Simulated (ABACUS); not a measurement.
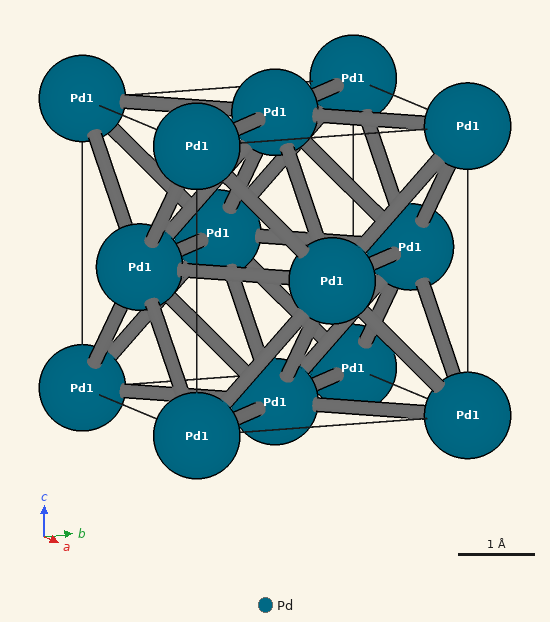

*The structure as given in the input (ball-and-stick view of the cell 4 times as large as that of the calculation, set on its symmetry axes, seen slightly off an axis; atoms are numbered from 1 in the order of the input).*

Near neighbours in the crystal (not all of them lie inside the picture): Pd has 12 Pd at 2.75 Å.

# Band-structure run of Pd

Pd (1 atom in the cell), computed with Kohn-Sham DFT of a periodic cell, LDA, GBRV ultrasoft 1.5 LDA, no spin polarisation (ABACUS 3.10.1).

The structure derives from an entry of the Crystallography Open Database. It belongs to a series of runs on one base structure; here: bands on the converged density.

**The input**
```
INPUT_PARAMETERS
suffix              Pd
calculation         nscf
basis_type          pw
pseudo_dir          ./
symmetry            -1
dft_functional      pz
ecutwfc             40.0
pseudo_rcut         10
nspin               1
nbands              18
ks_solver           dav
smearing_method     fd
smearing_sigma      0.00367493
scf_thr             1e-08
scf_nmax            100
mixing_type         broyden
mixing_beta         0.7
ecutrho             320.0
init_chg            file
pw_diag_thr         1e-07
out_band            1
kpar                4
```

**File STRU**
```
ATOMIC_SPECIES
Pd 106.4200 pd_lda_v1.4.uspp.F.UPF

LATTICE_CONSTANT
1.8897261246

LATTICE_VECTORS
0.0000000000 1.9465000000 1.9465000000
1.9465000000 0.0000000000 1.9465000000
1.9465000000 1.9465000000 0.0000000000

ATOMIC_POSITIONS
Direct

Pd
0.0
1
0.0000000000 0.0000000000 0.0000000000 1 1 1
```

**File KPT**
```
K_POINTS
12
Line
0.00000000 0.00000000 0.00000000 10 // G
0.50000000 0.00000000 0.50000000 10 // X
0.50000000 0.25000000 0.75000000 10 // W
0.37500000 0.37500000 0.75000000 10 // K
0.00000000 0.00000000 0.00000000 10 // G
0.50000000 0.50000000 0.50000000 10 // L
0.62500000 0.25000000 0.62500000 10 // U
0.50000000 0.25000000 0.75000000 10 // W
0.50000000 0.50000000 0.50000000 10 // L
0.37500000 0.37500000 0.75000000 1 // K
0.62500000 0.25000000 0.62500000 10 // U
0.50000000 0.00000000 0.50000000 1 // X
```

Run as:
```bash
OMP_NUM_THREADS=1 mpirun -np 4 abacus > log
```

**The program's output**
```
ABACUS v3.10.1

               Atomic-orbital Based Ab-initio Computation at UStc

 ------------------------------------------------------------------------------------

 READING GENERAL INFORMATION
                           global_out_dir = OUT.Pd/
                           global_in_card = INPUT
                               pseudo_dir = ./
                              orbital_dir =
                                    DSIZE = 4
                                    GSIZE = 1

 READING UNITCELL INFORMATION
                                    ntype = 1
                  lattice constant (Bohr) = 1.88973
              lattice constant (Angstrom) = 1

 READING ATOM TYPE 1
                               atom label = Pd
                      L=0, number of zeta = 1
                      L=1, number of zeta = 1
                      L=2, number of zeta = 1
             number of atom for this type = 1

                        TOTAL ATOM NUMBER = 1
DIRECT COORDINATES
    atom                   x                   y                   z     mag                  vx                  vy                  vz
taud_Pd1            0.0000000000        0.0000000000        0.0000000000  0.0000        0.0000000000        0.0000000000        0.0000000000

                          Volume (Bohr^3) = 99.5382
                             Volume (A^3) = 14.75

 Lattice vectors: (Cartesian coordinate: in unit of a_0)
                   +0             +1.9465             +1.9465
              +1.9465                  +0             +1.9465
              +1.9465             +1.9465                  +0
 Reciprocal vectors: (Cartesian coordinate: in unit of 2 pi/a_0)
            -0.256871           +0.256871           +0.256871
            +0.256871           -0.256871           +0.256871
            +0.256871           +0.256871           -0.256871
 The esolver type has been set to : ksdft_pw

                PAO radial cut off (Bohr) = 10

 Read in pseudopotential file is pd_lda_v1.4.uspp.F.UPF
                     pseudopotential type = US
          exchange-correlation functional = PZ
                 nonlocal core correction = 1
                        valence electrons = 16
                                     lmax = 2
                           number of zeta = 4
                     number of projectors = 6
                           L of projector = 0
                           L of projector = 0
                           L of projector = 1
                           L of projector = 1
                           L of projector = 2
                           L of projector = 2
     initial pseudo atomic orbital number = 12

 SETUP THE ELECTRONS NUMBER
            electron number of element Pd = 16
      total electron number of element Pd = 16
            AUTOSET number of electrons:  = 16
                           occupied bands = 8
                                   NBANDS = 18
                                   NLOCAL = 9

%%%%%%%%%%%%%%%%%%%%%%%%%%%%%%%%%%%%%%%%%%%%%%%%%%%%%%%%%%%%%%%%%%%%%%%%%%%%%%%%%%%%%%%%%%%%%%%%%%%%%%%%%%
 Warning: the number of valence electrons in pseudopotential > 10 for Pd: [Kr] 4d10
 Pseudopotentials with additional electrons can yield (more) accurate outcomes, but may be less efficient.
 If you're confident that your chosen pseudopotential is appropriate, you can safely ignore this warning.
%%%%%%%%%%%%%%%%%%%%%%%%%%%%%%%%%%%%%%%%%%%%%%%%%%%%%%%%%%%%%%%%%%%%%%%%%%%%%%%%%%%%%%%%%%%%%%%%%%%%%%%%%%

 SETUP THE PLANE WAVE BASIS
 energy cutoff for charge/potential (unit:Ry) = 160
            fft grid for charge/potential = [ 24, 24, 24 ]
                        fft grid division = [ 1, 1, 1 ]
        big fft grid for charge/potential = [ 30, 30, 30 ]
                                     nbxx = 27000
                                     nrxx = 13824

 SETUP PLANE WAVES FOR CHARGE/POTENTIAL
                    number of plane waves = 3479
                         number of sticks = 301

 PARALLEL PW FOR CHARGE/POTENTIAL
     PROC   COLUMNS(POT)             PW
        1            301           3479
 --------------- sum -------------------
        1            301           3479
                            number of |g| = 76
                                  max |g| = 14.4502
                                  min |g| = 0

 energy cutoff for dense charge/potential (unit:Ry) = 320
      fft grid for dense charge/potential = [ 30, 30, 30 ]
                                     nrxx = 27000

 SETUP PLANE WAVES FOR dense CHARGE/POTENTIAL
                    number of plane waves = 9577
                         number of sticks = 595

 PARALLEL PW FOR dense CHARGE/POTENTIAL
     PROC   COLUMNS(POT)             PW
        1            595           9577
 --------------- sum -------------------
        1            595           9577
                            number of |g| = 149
                                  max |g| = 28.7685
                                  min |g| = 0

----------- Double Check Mixing Parameters Begin ------------
mixing_type: broyden
mixing_beta: 0.7
mixing_gg0: 1
mixing_gg0_min: 0.1
mixing_ndim: 8
----------- Double Check Mixing Parameters End ------------

 SETUP K-POINTS
                                    nspin = 1
                                   nkstot = 102
K-POINTS DIRECT COORDINATES
 KPOINTS    DIRECT_X    DIRECT_Y    DIRECT_Z  WEIGHT
       1  0.00000000  0.00000000  0.00000000  1.0000
       2  0.05000000  0.00000000  0.05000000  1.0000
       3  0.10000000  0.00000000  0.10000000  1.0000
       4  0.15000000  0.00000000  0.15000000  1.0000
       5  0.20000000  0.00000000  0.20000000  1.0000
       6  0.25000000  0.00000000  0.25000000  1.0000
       7  0.30000000  0.00000000  0.30000000  1.0000
       8  0.35000000  0.00000000  0.35000000  1.0000
       9  0.40000000  0.00000000  0.40000000  1.0000
      10  0.45000000  0.00000000  0.45000000  1.0000
      11  0.50000000  0.00000000  0.50000000  1.0000
      12  0.50000000  0.02500000  0.52500000  1.0000
      13  0.50000000  0.05000000  0.55000000  1.0000
      14  0.50000000  0.07500000  0.57500000  1.0000
      15  0.50000000  0.10000000  0.60000000  1.0000
      16  0.50000000  0.12500000  0.62500000  1.0000
      17  0.50000000  0.15000000  0.65000000  1.0000
      18  0.50000000  0.17500000  0.67500000  1.0000
      19  0.50000000  0.20000000  0.70000000  1.0000
      20  0.50000000  0.22500000  0.72500000  1.0000
      21  0.50000000  0.25000000  0.75000000  1.0000
      22  0.48750000  0.26250000  0.75000000  1.0000
      23  0.47500000  0.27500000  0.75000000  1.0000
      24  0.46250000  0.28750000  0.75000000  1.0000
      25  0.45000000  0.30000000  0.75000000  1.0000
      26  0.43750000  0.31250000  0.75000000  1.0000
      27  0.42500000  0.32500000  0.75000000  1.0000
      28  0.41250000  0.33750000  0.75000000  1.0000
      29  0.40000000  0.35000000  0.75000000  1.0000
      30  0.38750000  0.36250000  0.75000000  1.0000
[... 72 further k points ...]

           k-point number in this process = 26
       minimum distributed K point number = 25

[... K-POINTS CARTESIAN COORDINATES: 26 rows ...]

[... K-POINTS DIRECT COORDINATES: 26 rows ...]

 SETUP PLANE WAVES FOR WAVE FUNCTIONS
     energy cutoff for wavefunc (unit:Ry) = 40
              fft grid for wave functions = [ 24, 24, 24 ]
                    number of plane waves = 645
                         number of sticks = 97

 PARALLEL PW FOR WAVE FUNCTIONS
     PROC   COLUMNS(POT)             PW
        1             97            645
 --------------- sum -------------------
        1             97            645

 SETUP NONLOCAL PSEUDOPOTENTIALS IN PLANE WAVE BASIS
 Pd non-local projectors:
 projector 1 L=0
 projector 2 L=0
 projector 3 L=1
 projector 4 L=1
 projector 5 L=2
 projector 6 L=2
      TOTAL NUMBER OF NONLOCAL PROJECTORS = 18

 Init Non-Local PseudoPotential table :
 Init Non-Local-Pseudopotential done.

                                     npwx = 444

 Make real space PAO into reciprocal space.
       max mesh points in Pseudopotential = 767
     dq(describe PAO in reciprocal space) = 0.01
                                    max q = 763

 number of pseudo atomic orbitals for Pd is 4
WARNING: norm of atomic wavefunction # 3 of atomic type Pd is 0.999956, renormalized
WARNING: norm of atomic wavefunction # 4 of atomic type Pd is 0.996746, renormalized

 -------------------------------------------
 NONSELF-CONSISTENT
 -------------------------------------------
                                 init_chg = file
 try to read charge from file
 Read in the charge density: OUT.Pd//Pd-CHARGE-DENSITY.restart

 PW ALGORITHM --------------- ION=   1  ELEC=   1--------------------------------
 k(1/102) Iter steps (avg)=10 threshold=1e-07
 k(2/102) Iter steps (avg)=10 threshold=1e-07
 k(3/102) Iter steps (avg)=10 threshold=1e-07
 k(4/102) Iter steps (avg)=10 threshold=1e-07
 k(5/102) Iter steps (avg)=10 threshold=1e-07
 k(6/102) Iter steps (avg)=11 threshold=1e-07
 k(7/102) Iter steps (avg)=10 threshold=1e-07
 k(8/102) Iter steps (avg)=11 threshold=1e-07
 k(9/102) Iter steps (avg)=15 threshold=1e-07
 k(10/102) Iter steps (avg)=13 threshold=1e-07
 k(11/102) Iter steps (avg)=16 threshold=1e-07
 k(12/102) Iter steps (avg)=16 threshold=1e-07
 k(13/102) Iter steps (avg)=12 threshold=1e-07
 k(14/102) Iter steps (avg)=13 threshold=1e-07
 k(15/102) Iter steps (avg)=15 threshold=1e-07
 k(16/102) Iter steps (avg)=14 threshold=1e-07
 k(17/102) Iter steps (avg)=12 threshold=1e-07
 k(18/102) Iter steps (avg)=13 threshold=1e-07
 k(19/102) Iter steps (avg)=12 threshold=1e-07
 k(20/102) Iter steps (avg)=13 threshold=1e-07
 k(21/102) Iter steps (avg)=13 threshold=1e-07
 k(22/102) Iter steps (avg)=12 threshold=1e-07
 k(23/102) Iter steps (avg)=13 threshold=1e-07
 k(24/102) Iter steps (avg)=12 threshold=1e-07
 k(25/102) Iter steps (avg)=12 threshold=1e-07
 k(26/102) Iter steps (avg)=12 threshold=1e-07
[... levels at 26 k points of this process ...]

 Density error is 0.00000000000
                          Error Threshold = 1.00000000000e-07
----------------------------------------------------------
     Energy           Rydberg                 eV
----------------------------------------------------------
 E_KohnSham     -198.7533172179      -2704.1776105645
 E_KS(sigma->0) -198.7525308365      -2704.1669112975
 E_Harris       -198.7533172179      -2704.1776105645
 E_band         -2.2012929937        -29.9501276812
 E_one_elec     -43.3732641818       -590.1235337321
 E_Hartree      35.2962666691        480.2303448273
 E_xc           -31.1298308506       -423.5430773440
 E_Ewald        -159.5449160919      -2170.7199457815
 E_entropy(-TS) -0.0015727627        -0.0213985341
 E_descf        0.0000000000         0.0000000000
 E_exx          0.0000000000         0.0000000000
 E_Fermi        1.3694185576         18.6318953297
----------------------------------------------------------

 charge density convergence is achieved
 final etot is -2704.1776106 eV
 EFERMI = 18.631895330 eV

 STATE ENERGY(eV) AND OCCUPATIONS    NSPIN == 1
 1/26 kpoint (Cartesian) = 0.0000 0.0000 0.0000 (411 pws)
       1       -31.1690      0.0196078
       2       -31.1690      0.0196078
       3       -31.1690      0.0196078
       4        11.0914      0.0196078
       5        15.5214      0.0196078
       6        15.5214      0.0196078
       7        15.5214      0.0196078
       8        17.1666      0.0196078
       9        17.1666      0.0196078
      10        36.2382        0.00000
      11        40.9335        0.00000
      12        40.9335        0.00000
      13        40.9335        0.00000
      14        45.7113        0.00000
      15        48.6658        0.00000
      16        48.6658        0.00000
      17        48.6658        0.00000
      18        54.7366        0.00000

 2/26 kpoint (Cartesian) = 0.0000 0.025687 0.0000 (419 pws)
       1       -31.1791      0.0196078
       2       -31.1728      0.0196078
       3       -31.1728      0.0196078
       4        11.2139      0.0196078
       5        15.4541      0.0196078
       6        15.5771      0.0196078
       7        15.5771      0.0196078
       8        17.0964      0.0196078
       9        17.1936      0.0196078
      10        36.3620        0.00000
      11        40.4017        0.00000
      12        40.8150        0.00000
      13        40.8150        0.00000
      14        46.5852        0.00000
      15        48.2607        0.00000
      16        48.2607        0.00000
      17        48.8013        0.00000
      18        53.0845        0.00000

 3/26 kpoint (Cartesian) = 0.0000 0.051374 0.0000 (427 pws)
       1       -31.2083      0.0196078
       2       -31.1839      0.0196078
       3       -31.1839      0.0196078
       4        11.5714      0.0196078
       5        15.2631      0.0196078
       6        15.7428      0.0196078
       7        15.7428      0.0196078
       8        16.9025      0.0196078
       9        17.2726      0.0196078
      10        36.7121        0.00000
      11        39.4277        0.00000
      12        40.3663        0.00000
      13        40.3663        0.00000
      14        47.6216        0.00000
      15        47.6216        0.00000
      16        48.4456        0.00000
      17        49.2164        0.00000
      18        50.3748        0.00000

 4/26 kpoint (Cartesian) = 0.0000 0.077061 0.0000 (419 pws)
       1       -31.2533      0.0196078
       2       -31.2012      0.0196078
       3       -31.2012      0.0196078
       4        12.1264      0.0196078
       5        14.9776      0.0196078
       6        16.0131      0.0196078
       7        16.0131      0.0196078
       8        16.6408      0.0196078
       9        17.3973      0.0196078
      10        37.2299        0.00000
      11        38.5356        0.00000
      12        39.4432        0.00000
      13        39.4432        0.00000
      14        47.0976        0.00000
      15        47.4628        0.00000
      16        47.4628        0.00000
      17        49.9344        0.00000
      18        51.2052        0.00000

 5/26 kpoint (Cartesian) = 0.0000 0.10275 0.0000 (423 pws)
       1       -31.3093      0.0196078
       2       -31.2230      0.0196078
       3       -31.2230      0.0196078
       4        12.7837      0.0196078
       5        14.6363      0.0196078
       6        16.3783      0.0196078
       7        16.3783      0.0196078
       8        16.4342      0.0196078
       9        17.5575      0.0196078
      10        37.7869        0.00000
      11        37.8350        0.00000
      12        38.1071        0.00000
      13        38.1071        0.00000
      14        44.2932        0.00000
      15        47.9784        0.00000
      16        47.9784        0.00000
      17        50.9861        0.00000
      18        53.7556        0.00000

 6/26 kpoint (Cartesian) = 0.0000 0.12844 0.0000 (431 pws)
       1       -31.3705      0.0196078
       2       -31.2471      0.0196078
       3       -31.2471      0.0196078
       4        13.3254      0.0196078
       5        14.2790      0.0196078
       6        16.5301      0.0196078
       7        16.8212      0.0196078
       8        16.8212      0.0196078
       9        17.7393      0.0196078
      10        36.5808        0.00000
      11        36.5808        0.00000
      12        36.9681        0.00000
      13        38.4457        0.00000
      14        41.8870        0.00000
      15        49.0643        0.00000
      16        49.0643        0.00000
      17        52.3984        0.00000
      18        54.9821        0.00000

[... levels at 20 further k points ...]

 --------------------------------------------
 !FINAL_ETOT_IS -2704.177610564544 eV
 --------------------------------------------

 Output bands in file: OUT.Pd/BANDS_1.dat
```

**Standard output**
```
ABACUS v3.10.1

               Atomic-orbital Based Ab-initio Computation at UStc

%%%%%%%%%%%%%%%%%%%%%%%%%%%%%%%%%%%%%%%%%%%%%%%%%%%%%%%%%%%%%%%%%%%%%%%%%%%%%%%%%%%%%%%%%%%%%%%%%%%%%%%%%
 Warning: the number of valence electrons in pseudopotential > 10 for Pd: [Kr] 4d10
 Pseudopotentials with additional electrons can yield (more) accurate outcomes, but may be less efficient.
 If you're confident that your chosen pseudopotential is appropriate, you can safely ignore this warning.
%%%%%%%%%%%%%%%%%%%%%%%%%%%%%%%%%%%%%%%%%%%%%%%%%%%%%%%%%%%%%%%%%%%%%%%%%%%%%%%%%%%%%%%%%%%%%%%%%%%%%%%%%

 UNIFORM GRID DIM        : 24 * 24 * 24
 UNIFORM GRID DIM(BIG)   : 30 * 30 * 30
 UNIFORM GRID DIM(DENSE) : 30 * 30 * 30
 ---------------------------------------------------------
 ---------------------------------------------------------
 SPIN    KPOINTS         PROCESSORS  THREADS
 1       102             4           4
 ---------------------------------------------------------
 Use plane wave basis
 ---------------------------------------------------------
 ELEMENT NATOM       XC
 Pd      1
 ---------------------------------------------------------
 Initial plane wave basis and FFT box
 ---------------------------------------------------------
 -------------------------------------------
 NONSELF-CONSISTENT :
 -------------------------------------------
 START CHARGE      : file
 ITER       ETOT/eV          EDIFF/eV         DRHO     TIME/s
 DA1     -2.70417761e+03   0.00000000e+00   0.0000e+00   0.63
```

**Key numbers**

```tsv
quantity	value
outcome	converged
space group (tolerance 0.01 Å)	Fm-3m (225)
electrons treated	16
Fermi energy of the self-consistent step	18.415 eV
hardware	4 threads of AMD EPYC (Zen 5), 16 GiB of memory available, shared host
wall time	1.3 s (CPU time 4.7 s)
peak memory	0.36 GiB
```
